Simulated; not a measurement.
# LiRe3 (Fm-3m): cell relaxations under several functionals

The task is cell relaxations under several functionals, for LiRe3 (Fm-3m).

Computed with an electronic-structure code, driven from Python. The levels of theory stand in the script.

### Step 1. The system

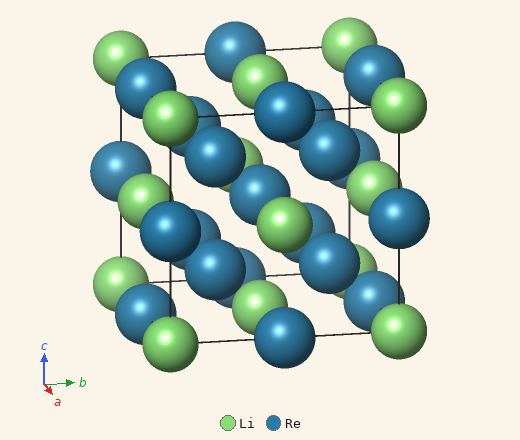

The starting structure, viewed slightly off an axis; lithium green, rhenium blue. The cell is the conventional one. Atoms on cell faces are repeated.

No structure file is read: the coordinates are typed or built in the script.

### Step 2. The script

The input, lattice.py:

```python
import warnings

import dft
import numpy as np

def edges_and_angles(cell):
    cell = np.asarray(cell)
    a, b, c = np.linalg.norm(cell, axis=1)
    cosines = cell[1] @ cell[2] / (b * c), cell[0] @ cell[2] / (a * c), cell[0] @ cell[1] / (a * b)
    return (a, b, c, *np.degrees(np.arccos(cosines)))

warnings.simplefilter("ignore", dft.DeckWarning)

xtal = (
    dft.Lattice.fcc(6.105762)
    .space_group(225)
    .atom("Li", [0.0, 0.0, 0.0])
    .atom("Re", [0.25, 0.25, 0.75])
    .atom("Re", [0.5, 0.0, 0.0])
    .primitive()
)

base = (
    xtal.calculation()
    .kpoints(mesh=(7, 7, 7), center="gamma")
    .occupations(dft.OccupationsMethod.FERMI_DIRAC, width=0.1)
    .relax(cell=True)
)

levels = [("pbesol", "none"), ("pbe", "none"), ("lda", "none")]
print("level            a       b       c    alpha   beta  gamma  V/atom  steps")
for name, dispersion in levels:
    seen = []
    run = base.functional(name, dispersion=dispersion).session().plan()
    res = run.execute(on_event=lambda e: seen.append(e) if e["event"] == "relax_step" else None)
    cell = res.lattice.cell_ang
    label = name if dispersion == "none" else f"{name}+{dispersion}"
    print("{:13s} {:7.4f} {:7.4f} {:7.4f} {:6.2f} {:6.2f} {:6.2f}".format(label, *edges_and_angles(cell)), f"{abs(np.linalg.det(cell)) / len(res.lattice.sites):7.3f} {len(seen):5d}")
```

### Step 3. What the engine is handed

The package turns the script's settings into the engine's input (first run):

```yaml
crystal:
  lattice:
    bravais: fcc
    a: 6.105762
  space_group: 225
  atoms:
    - { symbol: Li, position: [0.0, 0.0, 0.0] }
    - { symbol: Re, position: [0.25, 0.25, 0.75] }
    - { symbol: Re, position: [0.5, 0.0, 0.0] }
  reduce_to_primitive: true
kpoints:
  mp_grid:
    grid: [7, 7, 7]
    shift: [0.0, 0.0, 0.0]
hamiltonian:
  xc: pbesol
  dispersion: none
scf:
  occupations:
    method: fermi_dirac
    width: 0.1
relax:
  cell: {}
```

### Step 4. Running it

Launch:

```sh
> python lattice.py
```

The program printed:

```text
level            a       b       c    alpha   beta  gamma  V/atom  steps
pbesol         4.2634  4.2634  4.2634  60.00  60.00  60.00  13.699     5
pbe            4.3034  4.3034  4.3034  60.00  60.00  60.00  14.088     5
lda            4.2369  4.2369  4.2369  60.00  60.00  60.00  13.446     6
```

It took 21 s on 1 thread of Arm Neoverse V2, shared host; peak memory 0.43 GiB.

### Step 5. Inputs of later runs

The engine's inputs for the other runs:

Run 2, against run 1:

```diff
@@ -16 +16 @@
-  xc: pbesol
+  xc: pbe
```

Run 3, against run 1:

```diff
@@ -16 +16 @@
-  xc: pbesol
+  xc: lda
```

### Step 6. The runs side by side

One row for each of the 3 runs:

```tsv
run	functional	energy (eV/atom)	final volume (Å³/atom)	pressure (GPa)	SCF cycles in all	CPU time (s)
1	pbesol	-8103.4458	13.70	-0.02	35	6.5
2	pbe	-8202.0311	14.09	0.00	34	6.5
3	lda	-8005.9364	13.45	0.00	40	7.4
```

Energies are free energies F = E - TS of the smeared occupations. Totals hang on method, basis and potentials, so only like runs compare.

### Step 7. Path of the relaxation of run 1

Step by step:

| step | energy from step 1 (eV/cell) | largest force component (eV/Å) | pressure (GPa) | volume (Å³) |
| --- | --- | --- | --- | --- |
| 1 | 0.0000 | 0.0000 | -9.83 | 56.91 |
| 2 | 0.2101 | 0.0000 | 24.54 | 50.87 |
| 3 | -0.0674 | 0.0000 | -1.24 | 55.04 |
| 4 | -0.0685 | 0.0000 | -0.02 | 54.80 |
| 5 | -0.0669 | 0.0000 | -0.02 | 54.80 |

Step 1 is the start. Step 5 repeats the geometry before it on a plane-wave basis chosen anew for that cell, so its energy need not be comparable with the rows above. Step 2 was tried and not accepted.

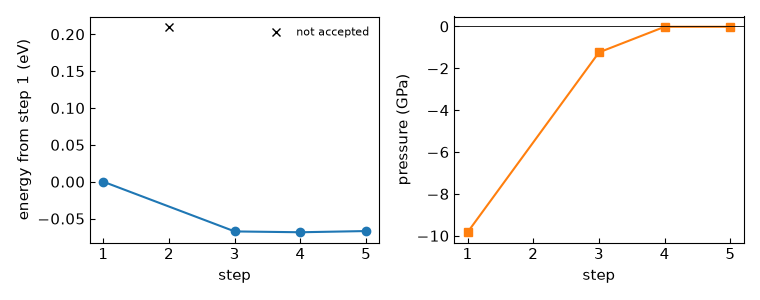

Energy and pressure along the relaxation.

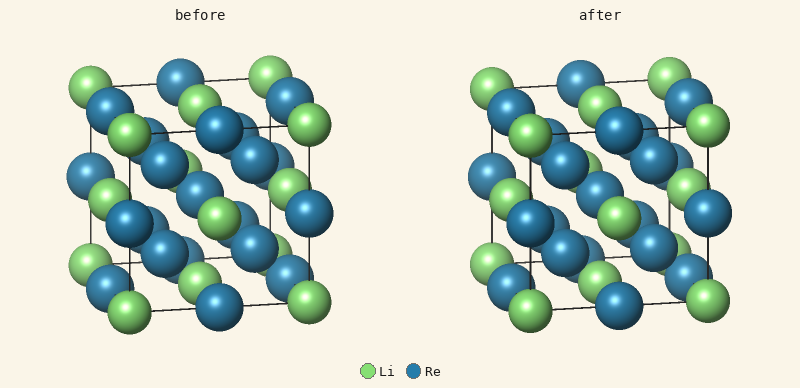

The structure before (left) and after (right) the relaxation, drawn at the same scale. The change is too small to see at this scale.

Lengths and angles in the start's conventional setting:

|  | before | after | change |
| --- | --- | --- | --- |
| a (Å) | 6.106 | 6.029 | -1.3 % |
| b (Å) | 6.106 | 6.029 | -1.3 % |
| c (Å) | 6.106 | 6.029 | -1.3 % |
| volume (Å³/atom) | 14.23 | 13.70 | -3.7 % |
| shortest distance (Å) | 2.644 | 2.611 | -1.3 % |
| space group (0.01 Å) | Fm-3m | Fm-3m | same |

The run keeps the 48 symmetry operations of the start, so it could not have lowered the symmetry.

### Step 8. Path of the relaxation of run 3

The steps of the relaxation:

| step | E - E(step 1) (eV/cell) | largest force component (eV/Å) | pressure (GPa) | volume (Å³) |
| --- | --- | --- | --- | --- |
| 1 | 0.0000 | 0.0000 | -14.69 | 56.91 |
| 2 | 0.3083 | 0.0000 | 33.58 | 48.98 |
| 3 | -0.1485 | 0.0000 | -2.43 | 54.24 |
| 4 | -0.1522 | 0.0000 | 0.25 | 53.74 |
| 5 | -0.1522 | 0.0000 | 0.00 | 53.78 |
| 6 | -0.1505 | 0.0000 | 0.00 | 53.78 |

Step 1 is the start. Step 6 repeats the geometry before it on a plane-wave basis chosen anew for that cell, so its energy need not be comparable with the rows above. Step 2 was tried and not accepted.

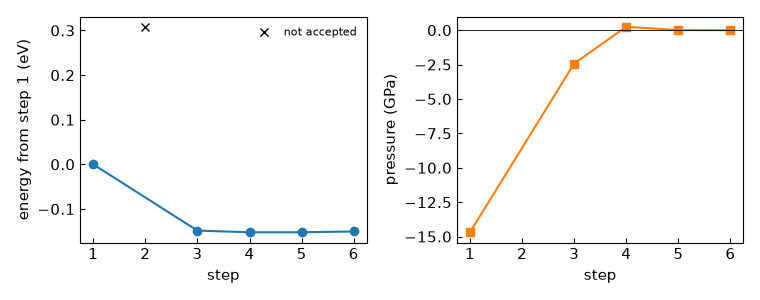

Energy and pressure along the relaxation.

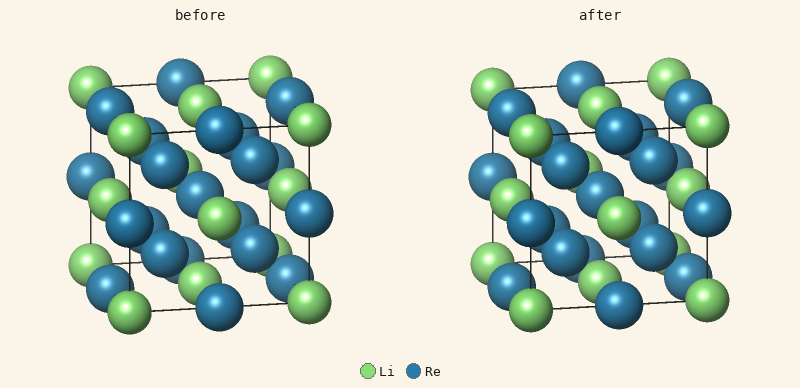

The structure before (left) and after (right) the relaxation, drawn at the same scale.

Lengths and angles in the start's conventional setting:

|  | before | after | change |
| --- | --- | --- | --- |
| a (Å) | 6.106 | 5.992 | -1.9 % |
| b (Å) | 6.106 | 5.992 | -1.9 % |
| c (Å) | 6.106 | 5.992 | -1.9 % |
| volume (Å³/atom) | 14.23 | 13.45 | -5.5 % |
| shortest distance (Å) | 2.644 | 2.595 | -1.9 % |
| space group (0.01 Å) | Fm-3m | Fm-3m | same |

Forces and stress were held to the start's 48 operations: a distortion of lower symmetry was not tested.

### Step 9. Summary of results

```
      quantity                               value
 runs compared                                   3
relaxed volume  13.45 (lda) to 14.09 Å³/atom (pbe)
```

In words: From smallest to largest: LDA (13.45 Å³ an atom, -5.5 % against the start), PBEsol (13.70 Å³ an atom, -3.7 % against the start) and PBE (14.09 Å³ an atom, -1.0 % against the start). The spread is 4.8 % in volume. In run 1, over 2 moves the cell shrank by 3.7 % in volume, and the space group stayed Fm-3m. In run 3, the volume shrank by 5.5 % over 3 moves, and the space group stayed Fm-3m. Notes:
- Forces vanish by symmetry, so the ions can't move, and the end may be a saddle.
- For a metal this k-point mesh is coarse: on a finer one energies can move by several to tens of meV an atom and pressures by half a GPa or more, differences at one mesh by less.
- Edges and angles that the script prints are those of the cell as typed, here a primitive one.
- Spin-orbit coupling, which matters for elements this heavy, is left out.
- The structure comes from a database of computed cells and needn't be a stable or known phase.
